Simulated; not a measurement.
**In_Si in SiC (P6_3mc), charge +1**

One charge state (+1) of a substitutional impurity in SiC (P6_3mc), run in a cell of 108 host atoms with 1 Si taken out and 1 In put in.

Main program and level: unnamed code; plane-wave PAW DFT, r2SCAN; relaxation and single points of a defect supercell at fixed charge in a uniform background.

**1. The structure**

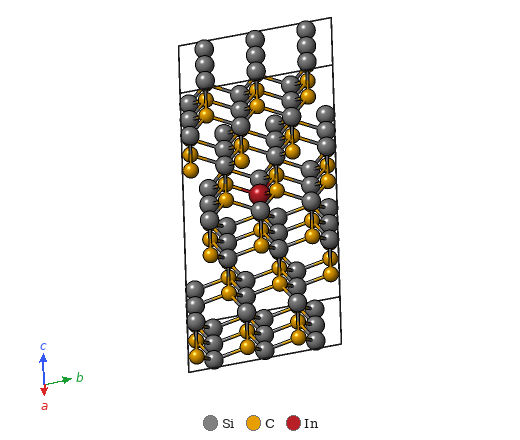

The cell as given, slightly off an axis (silicon grey, carbon orange, indium red). Some periodic images of atoms are drawn too.

The cell holds 108 atoms: 53 Si, 54 C and 1 In. Cell: a = 9.236 Å, b = 9.236 Å, c = 15.108 Å, α = 90.0°, β = 90.0°, γ = 120.0°. It derives from SiC (space group P6_3mc). Nearest the centre at fractional (0.667, 0.667, 0.500): In101 at 0.00 Å, C71 at 1.89 Å, C107 at 1.89 Å, C59 at 1.89 Å, C104 at 1.89 Å, Si77 at 3.08 Å, Si53 at 3.08 Å, Si5 at 3.08 Å. The cell carries charge +1.

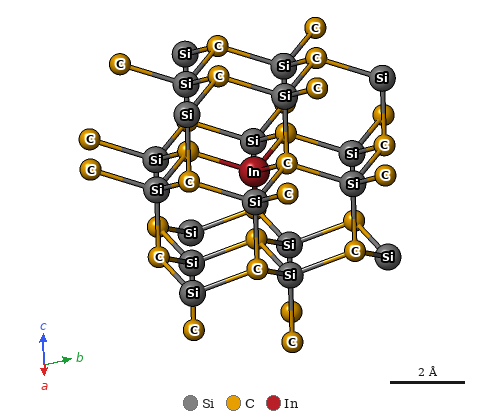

The atoms within 5 Å of the centre.

The host's dielectric constants go in as inputs: (7.09, 7.09, 7.35) for the electrons alone, (10.43, 10.43, 10.95) with the ions, computed on the host (DFPT, PBEsol, on the r2SCAN cell), and a cell off the functional's own equilibrium shifts the ionic part.

The cell's shortest repeat is 9.2 Å.

Spin is on, and the cell's moment is fixed at 2 μB.

**2. Relaxing the atoms, r2SCAN**

Each atom starts 0.05 Å or so off its site in a random direction: a symmetric start keeps its symmetry, and would miss off-centre moves and Jahn–Teller distortions. Forces are taken at one point at (¼, ¼, ¼). The cell holds 1 electron fewer than the neutral one, with a uniform background that keeps it neutral on the whole. The moment is locked at 2 μB to get this spin state; other moments, where tried, are runs of their own.

Input file qp1_M2.relax/input.yaml:

```yaml
crystal:
  lattice:
    - [3.07866498, 0.0, 0.0]
    - [-1.53933249, 2.66620208, 0.0]
    - [0.0, 0.0, 15.1078644]
  atoms:
    - { symbol: Si, position: [0.33333333, 0.66666667, 0.8329854] }
    - { symbol: Si, position: [0.66666667, 0.33333333, 0.3329854] }
    - { symbol: Si, position: [0.66666667, 0.33333333, 0.66650102] }
    - { symbol: Si, position: [0.33333333, 0.66666667, 0.16650102] }
    - { symbol: Si, position: [0.0, 0.0, 0.49972248] }
    - { symbol: Si, position: [0.0, 0.0, 0.99972248] }
    - { symbol: C, position: [0.0, 0.0, 0.87436694] }
    - { symbol: C, position: [0.0, 0.0, 0.37436694] }
    - { symbol: C, position: [0.33333333, 0.66666667, 0.70799668] }
    - { symbol: C, position: [0.66666667, 0.33333333, 0.20799668] }
    - { symbol: C, position: [0.66666667, 0.33333333, 0.54152848] }
    - { symbol: C, position: [0.33333333, 0.66666667, 0.04152848] }
  supercell: [3, 3, 1]
  defects: [{ substitution: { at: 100, symbol: In } }]
total_charge: 1
basis:
  ecutwfc: 500
  xc_grid: 2
hamiltonian:
  xc: r2scan
  pseudopotentials: { kind: paw, paw: { folder: soft_1 } }
kpoints:
  mp_grid: { grid: [1, 1, 1], shift: [0.25, 0.25, 0.25] }
magnetization:
  spin_polarized: true
  initial_magnetization: 2
  spin_locking: { lock_magnetization: hard }
scf:
  occupations: { method: fixed }
  max_iter: 100
output:
  forces: true
  charged_corrections:
    epsilon: [7.09, 7.09, 7.35]
    static_epsilon: [10.43, 10.43, 10.95]
relax:
  f_tol: 0.02
  max_steps: 80
  random_displacement: { amplitude: 0.05, seed: 404 }
checkpoint:
  write: "../qp1_M2.relax.run"
  compress: false
  write_wavefunctions: true
  write_every: 100000
```

Started as:

```console
dft run input.yaml --threads 4 --pin off --max-ram 15073MiB --backend cpu --events-out ev --progress --plain --runs-dir out
```

Numbers of over 12 decimals in the logs are rounded to 6 here.

Output:

```text
[... repeated set-up lines and file paths are left out, and long positions are rounded to six places ...]
Warning: This run holds its total moment fixed (magnetization.spin_locking.lock_magnetization: hard) and mixes its density by anderson or broyden (scf.mixing.algorithm, typed or taken by auto). [...]
Engine: dft, aarch64-unknown-linux-gnu
Pseudopotentials: kind: paw
Pseudopotential: Si, paw, valence charge 4, recommended cutoff 500 eV (meta_gga), soft_1/Si.paw
Pseudopotential: C, paw, valence charge 4, recommended cutoff 500 eV (meta_gga), soft_1/C.paw
Pseudopotential: In, paw, valence charge 13, recommended cutoff 500 eV (meta_gga), soft_1/In.paw
Functional definition: r2SCAN
  parameter k0 = 0.174
  parameter k1 = 0.065
  parameter a1 = 4.9479
  exchange = r2scan_x(k0 = k0, k1 = k1, a1 = a1)
  correlation = r2scan_c
Crystal: 108 atoms, lattice volume = 1116.095 Å³
Basis set: ecut = 500 eV, 28399 PW (Γ), exchange–correlation on 144×144×240 points (8 copies of the dense FFT grid, shifted against one another)
Bands: 329, of which v1, the nominal top of the filled ones, is band 220 counted from 1 (219 counted from 0)
Symmetry: 1 space group operations
k-points: 1
Non-local potential: Si, projectors of the file, l = 0: 2, l = 1: 2, l = 2: 1
Non-local potential: C, projectors of the file, l = 0: 2, l = 1: 2, l = 2: 1
Non-local potential: In, projectors of the file, l = 0: 2, l = 1: 2, l = 2: 2, l = 3: 1
PAW form: soft (Blöchl's): semilocal exchange-correlation on the pseudo side does not see the compensation charge
PAW frozen core: Si, regenerated for the run's functional (the file was generated under x = pbe(κ = 0.804, μ = 0.219515), c = pbe(β = 0.066725))
PAW frozen core: C, regenerated for the run's functional (the file was generated under x = pbe(κ = 0.804, μ = 0.219515), c = pbe(β = 0.066725))
PAW frozen core: In, regenerated for the run's functional (the file was generated under x = pbe(κ = 0.804, μ = 0.219515), c = pbe(β = 0.066725))
PAW one-centre angular grid: Si, 302 points (default); XC on 160 Gauss nodes
PAW one-centre angular grid: C, 302 points (default); XC on 219 of its mesh's 2255 points in the sphere
PAW one-centre angular grid: In, 590 points (default); XC on 160 Gauss nodes
Initial density: superposition of atomic densities (chi_scale 0.1, normalization cell, long waves kept (reshape's long-wave potential 0.35 eV rms))
Starting moments: Σ|m| = 2 μB on 108 of 108 sites
Initial wavefunctions: pseudopotential atomic-orbital guess
Functional: x = r2scan, c = r2scan; τ floored in thin density (d = 2e-4 eV/Å³)
SCF iter   1: F=—  HF=-53183.134174 eV  |F-HF|=—  |Δ(HF+E_count)|=         —  Δρ=7.29e-2 (↑7.29e-2 ↓7.15e-2)  dr2=3.00e2  dr2_τ=7.49e0  dr2_m=4.62e-2  M=2.000 μB ∫|m|=2.006 μB  β_m=1.20  ethr=3.10e-3  ⟨swp⟩=5.0  Hψ=2240  notcnv=0  defer=212
preconditioner: auto → Resta (q_TF=auto, 2.336 Å⁻¹)  ε∞=3.8  [insulator: Δε(μ)=0.110 eV  Ē_g=13.891 eV  n_scr=244 (ndim 8)  ℏωp=23.3 eV  f_vac=0.000  ε∞_Penn≈3.8]
spin=Collinear: Resta preconditioning applied to the charge; magnetization (m = ρ↑ − ρ↓) channel mixes plain (no charge-response kernel on spin).
SCF iter   2: F=—  HF=-53124.441946 eV  |F-HF|=—  |Δ(HF+E_count)|=    5.87e1  Δρ=4.21e-2 (↑4.21e-2 ↓4.17e-2)  dr2=9.52e1  dr2_τ=4.06e-1  dr2_m=4.13e-2  M=2.000 μB ∫|m|=2.320 μB  β_m=1.20  ethr=3.10e-3  ⟨swp⟩=3.0  Hψ=1125  notcnv=0  defer=212  κ⁻¹=1.0e0(r=1)
SCF iter   3: F=—  HF=-53107.000287 eV  |F-HF|=—  |Δ(HF+E_count)|=    1.74e1  Δρ=1.68e-2 (↑1.62e-2 ↓1.68e-2)  dr2=9.98e0  dr2_τ=4.06e-2  dr2_m=3.74e-2  M=2.000 μB ∫|m|=2.305 μB  β_m=1.20  ethr=3.10e-3  ⟨swp⟩=3.5  Hψ=906  notcnv=0  defer=213  κ⁻¹=6.3e-2(r=2)
SCF iter   4: F=—  HF=-53107.515968 eV  |F-HF|=—  |Δ(HF+E_count)|=   5.16e-1  Δρ=1.07e-2 (↑1.07e-2 ↓1.06e-2)  dr2=3.07e0  dr2_τ=1.73e-2  dr2_m=6.30e-3  M=2.000 μB ∫|m|=2.199 μB  β_m=1.20  ethr=2.27e-3  ⟨swp⟩=3.0  Hψ=1009  notcnv=0  defer=214  κ⁻¹=1.3e-2(r=3)
SCF iter   5: F=—  HF=-53107.997758 eV  |F-HF|=—  |Δ(HF+E_count)|=   4.82e-1  Δρ=5.40e-3 (↑5.00e-3 ↓5.40e-3)  dr2=1.04e0  dr2_τ=4.97e-3  dr2_m=8.24e-3  M=2.000 μB ∫|m|=2.247 μB  β_m=1.20  ethr=6.97e-4  ⟨swp⟩=2.0  Hψ=456  notcnv=0  defer=214  κ⁻¹=8.4e-4(r=4)
SCF iter   6: F=—  HF=-53108.058690 eV  |F-HF|=—  |Δ(HF+E_count)|=   6.09e-2  Δρ=3.51e-3 (↑2.88e-3 ↓3.51e-3)  dr2=3.96e-1  dr2_τ=4.58e-3  dr2_m=1.79e-2  M=2.000 μB ∫|m|=2.276 μB  β_m=1.20  ethr=2.35e-4  ⟨swp⟩=3.0  Hψ=836  notcnv=0  defer=214  κ⁻¹=6.0e-4(r=5)
SCF iter   7: F=—  HF=-53108.093903 eV  |F-HF|=—  |Δ(HF+E_count)|=   3.52e-2  Δρ=8.06e-4 (↑6.38e-4 ↓8.06e-4)  dr2=2.38e-2  dr2_τ=2.82e-4  dr2_m=1.10e-3  M=2.000 μB ∫|m|=2.270 μB  β_m=1.20  ethr=9.00e-5  ⟨swp⟩=3.0  Hψ=841  notcnv=0  defer=214  κ⁻¹=1.7e-4(r=6)
SCF iter   8: F=—  HF=-53108.096209 eV  |F-HF|=—  |Δ(HF+E_count)|=   2.31e-3  Δρ=4.72e-4 (↑4.72e-4 ↓4.70e-4)  dr2=5.16e-3  dr2_τ=4.16e-5  dr2_m=2.73e-5  M=2.000 μB ∫|m|=2.248 μB  β_m=1.20  ethr=5.42e-6  ⟨swp⟩=2.5  Hψ=948  notcnv=0  defer=214  κ⁻¹=9.0e-6(r=7)
SCF iter   9: F=—  HF=-53108.097374 eV  |F-HF|=—  |Δ(HF+E_count)|=   1.16e-3  Δρ=1.63e-4 (↑1.63e-4 ↓1.62e-4)  dr2=8.60e-4  dr2_τ=7.54e-6  dr2_m=3.42e-5  M=2.000 μB ∫|m|=2.236 μB  β_m=1.20  ethr=1.17e-6  ⟨swp⟩=2.0  Hψ=995  notcnv=0  defer=214  κ⁻¹=2.4e-6(r=8)
SCF iter  10: F=—  HF=-53108.097709 eV  |F-HF|=—  |Δ(HF+E_count)|=   3.35e-4  Δρ=7.61e-5 (↑6.56e-5 ↓7.61e-5)  dr2=1.55e-4  dr2_τ=1.85e-6  dr2_m=8.45e-6  M=2.000 μB ∫|m|=2.240 μB  β_m=1.20  ethr=1.95e-7  ⟨swp⟩=2.0  Hψ=835  notcnv=0  defer=214  κ⁻¹=1.8e-6(r=8)
SCF iter  11: F=—  HF=-53108.097780 eV  |F-HF|=—  |Δ(HF+E_count)|=   7.13e-5  Δρ=2.08e-5 (↑2.07e-5 ↓2.08e-5)  dr2=1.48e-5  dr2_τ=1.17e-7  dr2_m=5.42e-7  M=2.000 μB ∫|m|=2.244 μB  β_m=1.20  ethr=3.53e-8  ⟨swp⟩=2.0  Hψ=892  notcnv=0  defer=214  κ⁻¹=3.0e-6(r=8)
SCF iter  12: F=-53108.097776 eV  HF=-53108.097779 eV  |F-HF|=3.36e-6  |Δ(HF+E_count)|=   9.16e-7  Δρ=1.29e-5 (↑1.28e-5 ↓1.29e-5)  dr2=5.18e-6  dr2_τ=3.17e-8  dr2_m=1.80e-8  M=2.000 μB ∫|m|=2.244 μB  ethr=2.27e-9  ⟨swp⟩=3.5  Hψ=1540  notcnv=0
SCF 1 converged in 12 iterations: F = -53108.097776 eV  dr2 = 5.18e-6
  greatest PAW one-centre occupation: 0.983 electrons in one spin orbital (limit 2), on the In atom at site 100 (counted from 0), in its partial waves of l = 2
relax step   1: F+E_penalty+E_count = -53108.09777554 eV  Δ(F+E_penalty+E_count) = +0.000e0 eV  max|allowed force component| = 7.140e0 eV/Å  Δτ_max = 0.0000 Å  (12 SCF iters, dr2 threshold 1.00e-5 eV, accepted)
[... the SCF cycles and remarks between the steps are left out from here to the last step ...]
relax step   2: F+E_penalty+E_count = -53112.78649470 eV  Δ(F+E_penalty+E_count) = -4.689e0 eV  max|allowed force component| = 1.878e0 eV/Å  Δτ_max = 0.1769 Å  (9 SCF iters, dr2 threshold 1.00e-4 eV, accepted)
relax step   3: F+E_penalty+E_count = -53113.75077480 eV  Δ(F+E_penalty+E_count) = -9.643e-1 eV  max|allowed force component| = 6.267e-1 eV/Å  Δτ_max = 0.0867 Å  (8 SCF iters, dr2 threshold 1.00e-4 eV, accepted)
relax step   4: F+E_penalty+E_count = -53113.69033471 eV  Δ(F+E_penalty+E_count) = +6.044e-2 eV  max|allowed force component| = 7.867e-1 eV/Å  Δτ_max = 0.0873 Å  (9 SCF iters, dr2 threshold 2.72e-5 eV, rejected (line search))
relax step   5: F+E_penalty+E_count = -53113.78454636 eV  Δ(F+E_penalty+E_count) = -3.377e-2 eV  max|allowed force component| = 8.387e-2 eV/Å  Δτ_max = 0.0434 Å  (12 SCF iters, accepted)
relax step   6: F+E_penalty+E_count = -53113.78577356 eV  Δ(F+E_penalty+E_count) = -1.227e-3 eV  max|allowed force component| = 1.136e-2 eV/Å  Δτ_max = 0.0108 Å  (8 SCF iters, dr2 threshold 4.40e-7 eV, accepted)
iter 1 solved again at ethr=1.72e-11 eV; its pass at ethr=3.10e-3 eV (dr2=7.57e-8 eV) is discarded
SCF iter   1: F=—  HF=-53113.785774 eV  |F-HF|=—  |Δ(HF+E_count)|=         —  Δρ=1.50e-6 (↑1.33e-6 ↓1.50e-6)  dr2=7.56e-8  dr2_τ=5.00e-10  dr2_m=1.96e-9  M=2.000 μB ∫|m|=2.255 μB  β_m=1.20  ethr=1.72e-11  ⟨swp⟩=1.0  Hψ=1482  notcnv=0  defer=206
SCF iter   2: F=-53113.785774 eV  HF=-53113.785774 eV  |F-HF|=1.10e-8  |Δ(HF+E_count)|=   1.62e-8  Δρ=1.01e-6 (↑9.62e-7 ↓1.01e-6)  dr2=3.48e-8  dr2_τ=1.82e-10  dr2_m=1.95e-10  M=2.000 μB ∫|m|=2.255 μB  ethr=1.72e-11  ⟨swp⟩=2.0  Hψ=1751  notcnv=0
SCF 7 converged in 2 iterations: F = -53113.785774 eV  dr2 = 3.48e-8
relax step   7: F+E_penalty+E_count = -53113.78577358 eV  Δ(F+E_penalty+E_count) = -1.938e-8 eV  max|allowed force component| = 1.134e-2 eV/Å  Δτ_max = 0.0000 Å  (2 SCF iters, accepted)
NSCF: frozen V_eff on 1 k-points
the band table was solved once a step of the walk had ended and its energy, with any forces and stress, was formed, with the checks that follow a solve (3487 applications of the Hamiltonian). They found nothing against the state; [...]
iter 1 solved again at ethr=7.91e-12 eV; its pass at ethr=3.10e-3 eV (dr2=3.48e-8 eV) is discarded
SCF iter   1: F=—  HF=-53113.785774 eV  |F-HF|=—  |Δ(HF+E_count)|=         —  Δρ=1.01e-6 (↑9.62e-7 ↓1.01e-6)  dr2=3.47e-8  dr2_τ=1.82e-10  dr2_m=1.96e-10  M=2.000 μB ∫|m|=2.255 μB  β_m=1.20  ethr=7.91e-12  ⟨swp⟩=1.0  Hψ=1830  notcnv=0
SCF iter   2: F=-53113.785774 eV  HF=-53113.785774 eV  |F-HF|=1.02e-8  |Δ(HF+E_count)|=   8.48e-9  Δρ=7.24e-7 (↑7.18e-7 ↓7.24e-7)  dr2=1.61e-8  dr2_τ=9.22e-11  dr2_m=1.86e-11  M=2.000 μB ∫|m|=2.255 μB  ethr=7.88e-12  ⟨swp⟩=2.5  Hψ=1140  notcnv=0
SCF 8 converged in 2 iterations: F = -53113.785774 eV  dr2 = 1.61e-8
NSCF: frozen V_eff on 1 k-points
the band table was solved once a step of the walk had ended and its energy, with any forces and stress, was formed, with the checks that follow a solve (2139 applications of the Hamiltonian). They found nothing against the state; [...]
SCF converged after 2 iterations
Stability not checked: this state was not tested for a lower state beside it, because the mixer in use, unlike msr1, does not test its closes by its own steps (another_mixer; see scf.mixing.algorithm and scf.lower_state_search)
Magnetization: 2.0000 μB (221.0000 up, 219.0000 down)
Absolute magnetization: 2.2620 μB (∫|ρ↑−ρ↓|, with the PAW one-centre terms)
Spin contamination: 0.0079 ħ² per cell (⟨S²⟩ above its minimum at these occupations)
Per-site moments (μB) at R_I (Å): [(7.441013194955653e-5, 0.775568), (-0.00047482, 0.776426), (-0.000666914, 0.776185), [... 105 left out ...]
Free energy (F): -53113.785774 eV
Harris-Foulkes:  -53113.785774 eV  (|F-HF|=1.02e-8)
Internal energy: -53113.785774 eV  (E = F + TS)
E sigma→0 (E₀):  -53113.785774 eV
Fermi energy:    9.272098 (↑ 9.272098, ↓ 9.180894) eV
--- Per-component energies (eV) ---
  E_band       = 1365.453550
  E_kinetic    = 7381.085341
  E_local      = -6455.637079  (includes V_loc(G=0)·N_el)
  E_nonlocal   = 2688.074031
  E_hartree    = 2319.665926
  E_xc         = -5549.727103
  E_vxc        = -6395.333542  (∫ρ·V_xc dr)
  E_paw        = -37192.457513  (= ΣΔE_a)
  E_vpaw       = -791.799715  (= ΣTr[D̂ρ^β])
  E_aug_tail   = 0.000727  (compensation charges beyond the density's cutoff)
  E_vtau       = 299.731251  (kinetic-family band-sum trace: ∫τ·v_τ [+ j·A + Jᵃ·Aᵃ] dr)
  E_ewald      = -16300.366909
  E_core_change = -4.423194  (= ΣΔE_core)
  E_smearing   = -0.000000  (= −TS)
  E_closure    = 0.000000  (closes the sum)
  E_deformation_potential = 18.228763  (in the stress; not in F)
  Σ components = -53113.785774   (vs F -53113.785774, Δ=0.00e0)
--- Forces (eV/Å), atoms counted from 1 ---
  atom   1  Si    -0.00051472    -0.00090122    -0.00004950
  atom   2  Si     0.00234417     0.00012031     0.00659922
  [... 2 atoms left out ...]
  atom   5  Si     0.00280822    -0.00752939     0.00253068
  [... 47 atoms left out ...]
  atom  53  Si     0.00126643     0.00088847     0.00114988
  [... 5 atoms left out ...]
  atom  59  C     -0.00177350    -0.01039885     0.00251690
  [... 5 atoms left out ...]
  atom  65  Si    -0.00656443     0.00593275     0.00318274
  [... 5 atoms left out ...]
  atom  71  C      0.00390209     0.00210644     0.00263484
  [... 5 atoms left out ...]
  atom  77  Si    -0.00461319    -0.00494125     0.00412931
  [... 11 atoms left out ...]
  atom  89  Si     0.00580974    -0.00013636     0.00187369
  [... 11 atoms left out ...]
  atom 101  In     0.01134557    -0.00322371    -0.00217175
  [... 2 atoms left out ...]
  atom 104  C     -0.00403997     0.00227529    -0.00280596
  [... 2 atoms left out ...]
  atom 107  C     -0.00235853     0.00276691     0.00322919
  [... 1 atom left out ...]
  max |Σ_I F_I| component: 4.95e-2 eV/Å
--- Charged-cell corrections in eV (Makov–Payne, q = +1.000 e, ε = [10.430, 10.430, 10.950]) ---
  F (periodic)     = -53113.785774  (uncorrected; the corrections below are reported, never added to it)
  E_corr1          = +0.166523  (monopole, q²α_M/2ε̄L, of the cell on which ε is isotropic)
  F Makov-Payne    = -53113.619251  (F + E_corr1; no measured alignment; for a localised charge, not one spread in a band: unchecked)
  no potential alignment in this run, which stands beside a crystal: run the host's input off dft write-host-input, and read the two finished runs by dft place-levels (neither reads a slab, a wire or a sheet, whose cell leaves a vacuum)
--- Band table (eV) ---
  k-point 0 ↑: bands = ["-6.3362", "-6.0675", "-5.8877", "-5.8284", [... 321 left out ...] "18.2615", "18.3073", "18.3302", "18.3565"]
  k-point 0 ↓: bands = ["-6.3036", "-6.0339", "-5.8506", "-5.7876", [... 321 left out ...] "18.2797", "18.3245", "18.3498", "18.3776"]
--- Relaxed structure (7 steps of the walk, 6 accepted, 0 SCFs on fresh bases) ---
  F+E_penalty+E_count = -53113.78577358 eV   max|allowed force component| = 1.134e-2 eV/Å
  atoms:
    - { symbol: Si, position: [0.111766, 0.221701, 0.833196] }
    - { symbol: Si, position: [0.221735, 0.111125, 0.332377] }
    [... 2 atoms left out ...]
    - { symbol: Si, position: [0.003728, 0.003110, 0.499965] }
    [... 47 atoms left out ...]
    - { symbol: Si, position: [0.329575, 0.329304, 0.499756] }
    [... 5 atoms left out ...]
    - { symbol: C, position: [0.539622, 0.417150, 0.546391] }
    [... 5 atoms left out ...]
    - { symbol: Si, position: [0.328762, 0.665666, 0.499348] }
    [... 5 atoms left out ...]
    - { symbol: C, position: [0.540438, 0.792665, 0.547536] }
    [... 5 atoms left out ...]
    - { symbol: Si, position: [0.667857, 0.004470, 0.499277] }
    [... 11 atoms left out ...]
    - { symbol: Si, position: [0.666022, 0.331222, 0.499365] }
    [... 11 atoms left out ...]
    - { symbol: In, position: [0.667681, 0.666414, 0.499651] }
    [... 2 atoms left out ...]
    - { symbol: C, position: [0.665604, 0.666565, 0.357482] }
    [... 2 atoms left out ...]
    - { symbol: C, position: [0.915139, 0.793277, 0.546603] }
    [... 1 atom left out ...]
```

Elapsed: 9.5 min, on 4 threads of Arm Neoverse V1, shared host; peak memory 5.4 GiB; 37 min of CPU time.

Step by step:

| step | energy less that of the first step (eV) | largest force component (eV/Å) |
| --- | --- | --- |
| 1 | 0.0000 | 7.1401 |
| 2 | -4.6887 | 1.8778 |
| 3 | -5.6530 | 0.6267 |
| 4 | -5.5926 | 0.7867 |
| 5 | -5.6868 | 0.0839 |
| 6 | -5.6880 | 0.0114 |
| 7 | -5.6880 | 0.0113 |

Relaxation step 4 was tried and not accepted.

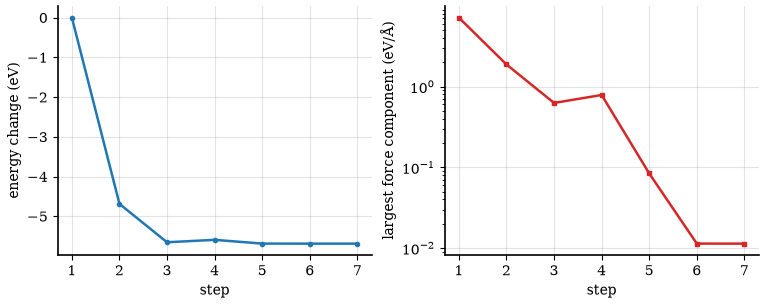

Energy and largest force along the relaxation.

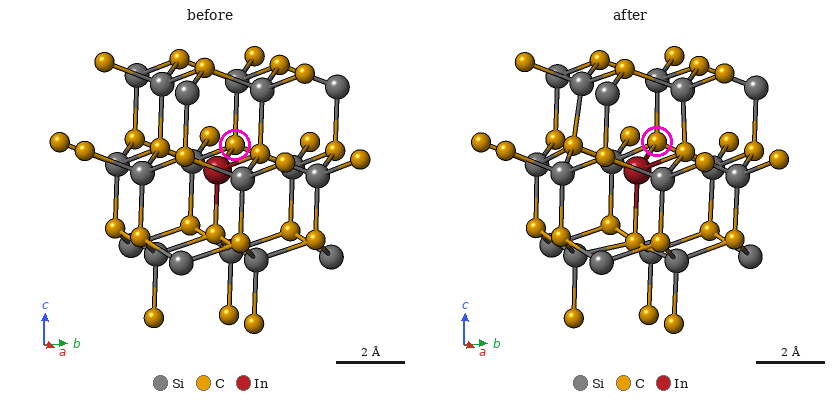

Before and after: the atoms that start within 5 Å of the centre. C71, which moves most, is ringed if it is among them.

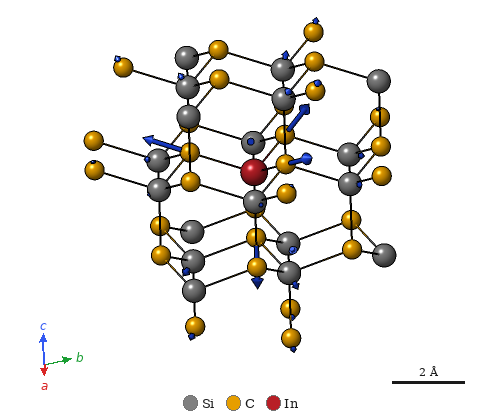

Displacements in the relaxation from the typed sites near the centre, exaggerated; the longest in the cell stands for 0.26 Å.

The atoms that moved most (Å, from the sites as typed, ahead of the random displacement):

| atom | dx | dy | dz | length |
| --- | --- | --- | --- | --- |
| C71 | -0.209 | 0.119 | 0.090 | 0.257 |
| C104 | -0.010 | -0.001 | -0.256 | 0.256 |
| C59 | -0.022 | -0.218 | 0.073 | 0.231 |
| C107 | 0.170 | 0.124 | 0.076 | 0.224 |
| Si50 | -0.013 | -0.031 | -0.047 | 0.058 |
| Si62 | -0.037 | 0.019 | -0.040 | 0.057 |
| Si63 | -0.015 | 0.012 | 0.052 | 0.055 |
| Si98 | 0.020 | 0.023 | -0.042 | 0.052 |

The largest force component ends at 0.0113 eV/Å, within the tolerance of 0.02 eV/Å. The energy fell by 5.69 eV, counted from the randomly displaced start.

Neighbours of In101 at the end:

| atom | distance (Å) |
| --- | --- |
| C107 | 2.103 |
| C59 | 2.115 |
| C104 | 2.148 |
| C71 | 2.153 |
| Si29 | 3.082 |
| Si89 | 3.088 |
| Si5 | 3.107 |
| Si53 | 3.118 |
| Si77 | 3.121 |
| Si65 | 3.127 |
| Si51 | 3.127 |
| Si99 | 3.128 |
| Si98 | 3.128 |
| Si50 | 3.137 |
| Si62 | 3.143 |
| Si63 | 3.144 |

(Part 1 of 2 ends here.)

[Logs are printed without paths, hosts, clocks, repeated set-up lines and the standing remarks that a program may print on its own settings, such as how far it seeks lower states.]

[Hosts, paths, dates, database ids (printed as entryN), source tags and the programs' standing remarks are cut or masked in the printed files.]

[A defect's name tells the site on which it was built; relaxed atoms can leave that site.]

[For some hosts the program warned that the k-mesh of the response run may be too coarse for force constants and the static dielectric constant; such warnings are not shown here.]
